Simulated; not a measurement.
**Run report: MoTe2, single-point calculation**

The run: single-point calculation of MoTe2 (6 atoms in the cell). Method and program: DFT, PBE, plane waves, PAW, no spin polarisation.

The structure derives from an entry of the Crystallography Open Database. The geometry comes from this level: r2scan-rvv10 (a point of a series of volumes). It belongs to a series of runs on one base structure; here: volume +4%. Figures and captions count atoms from 1; the log counts them from 0 in places.

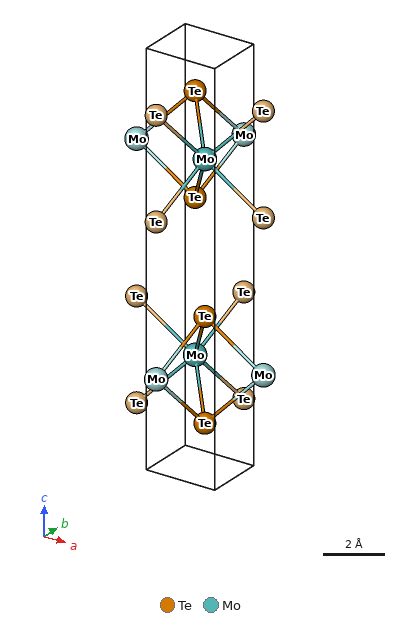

*The structure (ball-and-stick view of the cell of the calculation, seen slightly off an axis; neighbours outside the cell are drawn fainter). An atom can appear more than once, as a periodic image.*

The input
```yaml
crystal:
  lattice:
    - [3.58873994, 0.0, 0.0]
    - [-1.79436997, 3.1079399557, 0.0]
    - [0.0, 0.0, 14.3631990981]
  atoms:
    - { symbol: Te, position: [0.3333333333, 0.6666666667, 0.6234149328] }
    - { symbol: Te, position: [0.6666666667, 0.3333333333, 0.1234149328] }
    - { symbol: Te, position: [0.3333333333, 0.6666666667, 0.8765850672] }
    - { symbol: Te, position: [0.6666666667, 0.3333333333, 0.3765850672] }
    - { symbol: Mo, position: [0.3333333333, 0.6666666667, 0.25] }
    - { symbol: Mo, position: [0.6666666667, 0.3333333333, 0.75] }
kpoints:
  mp_grid: { grid: [6, 6, 1] }
hamiltonian:
  xc: pbe
scf:
  occupations: { method: fermi_dirac, width: 0.02 }
  n_extra_bands: 5
output:
  forces: true
  stress: true
  eigenvalues: true
basis:
  ecutwfc: 260
```

Run on 2 threads of Arm Neoverse V1, 24 GiB of memory available, shared host.

Launched with:
```bash
dft run input.yaml --threads 2 --pin off --max-ram 3686MiB --backend cpu --events-out ev --progress --plain --runs-dir out
```

Log
```
Warning: basis.ecutwfc = 260 eV is below the records' recommended 420 eV, and the density's cutoff is lower with it unless basis.ecutrho_ratio is high enough to keep the records' density cutoff: compare with a run at a higher cutoff
scf.n_extra_bands = 5 over 46 filled bands (N_el = 92.0): the run solves 51 bands
Engine: dft, aarch64-unknown-linux-gnu
Pseudopotentials: kind: paw
Pseudopotential: Te, paw, valence charge 16, recommended cutoff 420 eV (normal), Te.paw
Pseudopotential: Mo, paw, valence charge 14, recommended cutoff 420 eV (normal), Mo.paw
Functional definition: PBE
  parameter kappa = 0.804
  parameter beta = 0.06672455060314922
  exchange = pbe_x(kappa = kappa, mu = beta*pi^2/3)
  correlation = pbe_c(beta = beta)
Crystal: 6 atoms, lattice volume = 160.201 Å³
Basis set: ecut = 260 eV, 1537 PW (Γ), exchange–correlation on 40×40×160 points (8 copies of the dense FFT grid, shifted against one another)
Bands: 51, of which v1, the nominal top of the filled ones, is band 46 counted from 1 (45 counted from 0)
Symmetry: 24 space group operations
Space group: P63/mmc (ITA 194), of the structure as read, at distance tolerance 5.4e-5 Å
k-points: 7 of 36
Non-local potential: Te, projectors of the file, l = 0: 2, l = 1: 2, l = 2: 2, l = 3: 2
Non-local potential: Mo, projectors of the file, l = 0: 3, l = 1: 2, l = 2: 2, l = 3: 1
PAW form: soft (Blöchl's): semilocal exchange-correlation on the pseudo side does not see the compensation charge
PAW one-centre angular grid: Te, 590 points (default); XC on 64 Gauss nodes
PAW one-centre angular grid: Mo, 590 points (default); XC on 64 Gauss nodes
Initial density: superposition of atomic densities (neutral atoms: chi_scale 0, normalization atom), corrected by the library's trained network
Initial wavefunctions: pseudopotential atomic-orbital guess
Functional: x = pbe(κ = 0.804, μ = 0.2195149727645171), c = pbe(β = 0.06672455060314922)
SCF iter   1: F=—  HF=-37830.575360 eV  |F-HF|=—  |Δ(HF+E_count)|=         —  Δρ=1.07e-2  dr2=8.17e-2  ethr=1.77e-3  ⟨swp⟩=6.6  Hψ=1299  notcnv=0
preconditioner: auto → Resta (q_TF=auto, 2.487 Å⁻¹)  ε∞=9.5  [insulator: Δε(μ)=0.890 eV  Ē_g=6.047 eV  σ=0.020 eV  W_gap=1.00  n_scr=52 (ndim 8)  ℏωp=17.6 eV  f_vac=0.035  D(μ)=0.00/eV (n_scr^D=0)  ε∞_Penn≈9.5]
SCF iter   2: F=—  HF=-37830.533125 eV  |F-HF|=—  |Δ(HF+E_count)|=   4.22e-2  Δρ=4.94e-3  dr2=1.42e-2  ethr=8.88e-5  ⟨swp⟩=2.0  Hψ=773  notcnv=0  defer=4
SCF iter   3: F=—  HF=-37830.534363 eV  |F-HF|=—  |Δ(HF+E_count)|=   1.24e-3  Δρ=1.91e-3  dr2=9.90e-3  ethr=1.55e-5  ⟨swp⟩=2.0  Hψ=692  notcnv=0  defer=4
SCF iter   4: F=—  HF=-37830.533833 eV  |F-HF|=—  |Δ(HF+E_count)|=   5.30e-4  Δρ=7.82e-4  dr2=7.52e-4  ethr=1.08e-5  ⟨swp⟩=2.0  Hψ=455  notcnv=0  defer=4
SCF iter   5: F=—  HF=-37830.534064 eV  |F-HF|=—  |Δ(HF+E_count)|=   2.30e-4  Δρ=1.02e-4  dr2=2.70e-5  ethr=8.17e-7  ⟨swp⟩=2.0  Hψ=477  notcnv=0  defer=4
SCF iter   6: F=—  HF=-37830.534162 eV  |F-HF|=—  |Δ(HF+E_count)|=   9.80e-5  Δρ=2.34e-5  dr2=2.77e-6  ethr=2.93e-8  ⟨swp⟩=2.0  Hψ=478  notcnv=0  defer=4
SCF iter   7: F=—  HF=-37830.534163 eV  |F-HF|=—  |Δ(HF+E_count)|=   8.02e-7  Δρ=6.06e-6  dr2=1.16e-7  ethr=3.01e-9  ⟨swp⟩=2.0  Hψ=465  notcnv=0  defer=4
SCF iter   8: F=-37830.534163 eV  HF=-37830.534163 eV  |F-HF|=3.97e-9  |Δ(HF+E_count)|=   3.45e-8  Δρ=1.26e-6  dr2=2.59e-9  ethr=1.09e-10  ⟨swp⟩=6.7  Hψ=1162  notcnv=0
SCF 1 converged in 8 iterations: F = -37830.534163 eV  dr2 = 2.59e-9
  greatest PAW one-centre occupation: 1.005 electrons in one spin orbital (limit 2), on the Te atom at site 3 (counted from 0), in its partial waves of l = 2
```

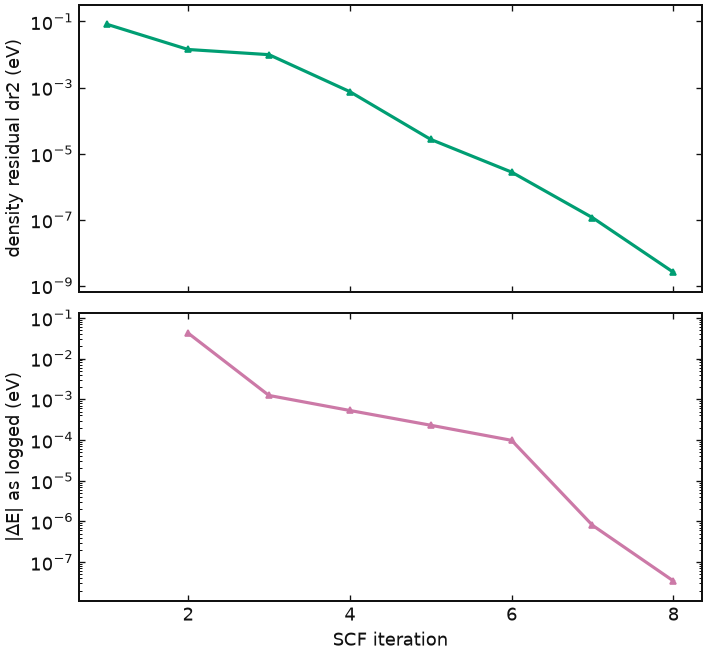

*Convergence of the self-consistent field: density residual dr2 and size of the energy change against the SCF iteration.*

The residual falls at every step.

```
SCF converged after 8 iterations
Free energy (F): -37830.534163 eV
Harris-Foulkes:  -37830.534163 eV  (|F-HF|=3.97e-9)
Internal energy: -37830.534163 eV  (E = F + TS)
E sigma→0 (E₀):  -37830.534163 eV
Fermi energy:    11.734542 eV
--- Per-component energies (eV) ---
  E_band       = -1255.051439
  E_kinetic    = 1620.742211
  E_local      = -7919.022596  (includes V_loc(G=0)·N_el)
  E_nonlocal   = -961.102412
  E_hartree    = 4349.208009
  E_xc         = -866.169271
  E_vxc        = -877.038130  (∫ρ·V_xc dr)
  E_paw        = -25052.741517  (= ΣΔE_a)
  E_vpaw       = -1817.032063  (= ΣTr[D̂ρ^β])
  E_aug_tail   = -0.014748  (compensation charges beyond the density's cutoff)
  E_ewald      = -9001.433838
  E_smearing   = -0.000000  (= −TS)
  E_closure    = 0.000000  (closes the sum)
  Σ components = -37830.534163   (vs F -37830.534163, Δ=0.00e0)
--- Forces (eV/Å), atoms counted from 1 ---
  atom   1  Te    -0.00000000     0.00000000     0.24060289
  atom   2  Te    -0.00000000     0.00000000     0.24060289
  atom   3  Te     0.00000000     0.00000000    -0.24060289
  atom   4  Te     0.00000000     0.00000000    -0.24060289
  atom   5  Mo     0.00000000    -0.00000000     0.00000000
  atom   6  Mo     0.00000000     0.00000000     0.00000000
  max |Σ_I F_I| component: 5.55e-17 eV/Å
--- Stress (GPa, compression-positive) ---
       -1.342104      -0.000000      -0.000000
        0.000000      -1.342104       0.000000
       -0.000000       0.000000      -0.360127
  P = ⅓ Tr σ = -1.0148 GPa (-10.148 kbar)
--- Band table (eV; the first three rows and the last of 7) ---
  k-point 0: bands = ["-49.7141", "-49.7141", "-25.5898", "-25.5898", "-25.5894", "-25.5894", "-25.5831", "-25.5831", "-25.5809", "-25.5809", "-25.5227", "-25.5227", "-25.5176", "-25.5176", "-25.5165", "-25.5165", "-25.5156", "-25.5136", "-25.5136", "-25.5075", "-25.5071", "-25.4955", "-23.7578", "-23.7545", "-23.6559", "-23.6559", "-23.6553", "-23.6553", "-1.3651", "-1.1258", "-0.5478", "-0.1758", "5.8231", "6.8889", "8.5382", "9.5780", "9.5780", "9.5937", "9.5937", "10.3145", "10.3145", "10.3376", "10.3376", "10.4670", "10.9023", "11.3039", "14.0617", "14.0617", "14.1578", "14.1578", "14.2507"]
  k-point 1: bands = ["-49.7124", "-49.7124", "-25.5916", "-25.5865", "-25.5859", "-25.5851", "-25.5799", "-25.5766", "-25.5711", "-25.5627", "-25.5283", "-25.5219", "-25.5201", "-25.5201", "-25.5192", "-25.5157", "-25.5152", "-25.5053", "-25.5031", "-25.5007", "-25.5001", "-25.4856", "-23.7441", "-23.7398", "-23.6817", "-23.6808", "-23.6610", "-23.6587", "-1.0138", "-0.7810", "-0.2887", "0.0548", "6.2152", "7.2516", "8.3187", "8.7756", "8.8378", "9.3331", "9.8479", "9.8815", "9.8899", "9.9235", "10.1558", "10.5020", "10.9163", "10.9799", "13.0060", "13.2471", "13.3327", "13.5244", "13.5954"]
  k-point 2: bands = ["-49.7091", "-49.7090", "-25.5942", "-25.5876", "-25.5874", "-25.5805", "-25.5654", "-25.5600", "-25.5588", "-25.5566", "-25.5346", "-25.5318", "-25.5260", "-25.5245", "-25.5200", "-25.5183", "-25.5152", "-25.5014", "-25.4976", "-25.4955", "-25.4895", "-25.4805", "-23.7341", "-23.7335", "-23.7196", "-23.7157", "-23.6718", "-23.6675", "-0.1229", "0.0694", "0.3587", "0.6038", "6.7075", "7.0259", "7.4316", "7.4726", "7.7156", "8.1079", "9.2157", "9.2785", "9.4929", "10.0725", "10.1956", "10.3689", "10.4335", "10.5412", "12.4328", "12.7681", "12.9395", "12.9557", "13.3985"]
  k-point 6: bands = ["-49.7065", "-49.7065", "-25.5777", "-25.5777", "-25.5650", "-25.5589", "-25.5565", "-25.5558", "-25.5522", "-25.5522", "-25.5323", "-25.5318", "-25.5262", "-25.5262", "-25.5160", "-25.5160", "-25.5145", "-25.5137", "-25.4853", "-25.4853", "-25.4822", "-25.4822", "-23.7388", "-23.7388", "-23.7086", "-23.7052", "-23.6991", "-23.6991", "0.8482", "0.8482", "1.0787", "1.0787", "6.7774", "6.9321", "6.9321", "6.9620", "7.4087", "7.6635", "8.2292", "8.2292", "8.3084", "8.3084", "9.5610", "9.5610", "11.1043", "11.2865", "12.2288", "12.2288", "12.6368", "13.4561", "13.5312"]
```

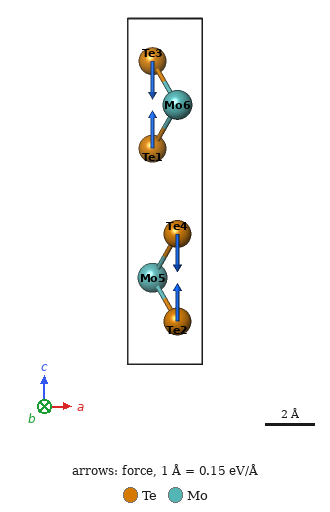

*Forces on the atoms as blue arrows (ball-and-stick view of the cell of the calculation, along the b axis; atoms are numbered from 1 in the order of the input).*

The largest act on all 4 Te atoms (0.24 eV/Å). The geometry is not a stationary point of this energy.

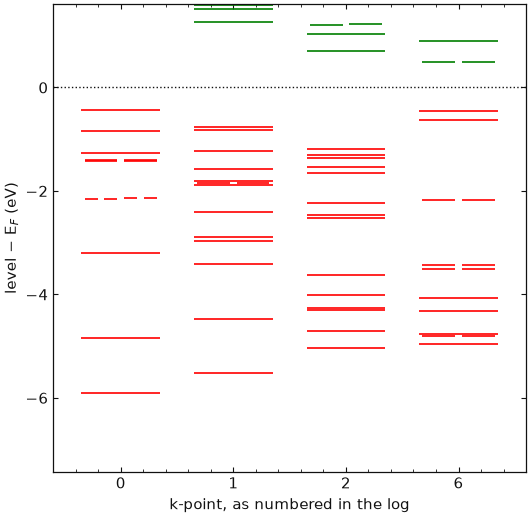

*Kohn–Sham levels near the Fermi level (dotted) at the few k-points that the log prints; levels within 0.02 eV of each other stand side by side.*

Among these points the highest filled and lowest empty levels are 0.92 eV apart; the gap on the full mesh, 0.89 eV, has an edge at a point that isn't printed.

Results in brief

| quantity | value |
| --- | --- |
| outcome | converged |
| space group (tolerance 0.01 Å) | P6₃/mmc (194) |
| electrons treated | 92 |
| free energy | −37830.5342 eV |
| Fermi energy | 11.735 eV |
| gap on the k-point mesh | 0.89 eV |
| pressure | −1.01 GPa |
| largest force (length of the vector) | 0.241 eV/Å |
| wall time | 2.4 s (CPU time 3.6 s) |
| peak memory | 0.32 GiB |

The program warns: the cutoff is below the recommended one.
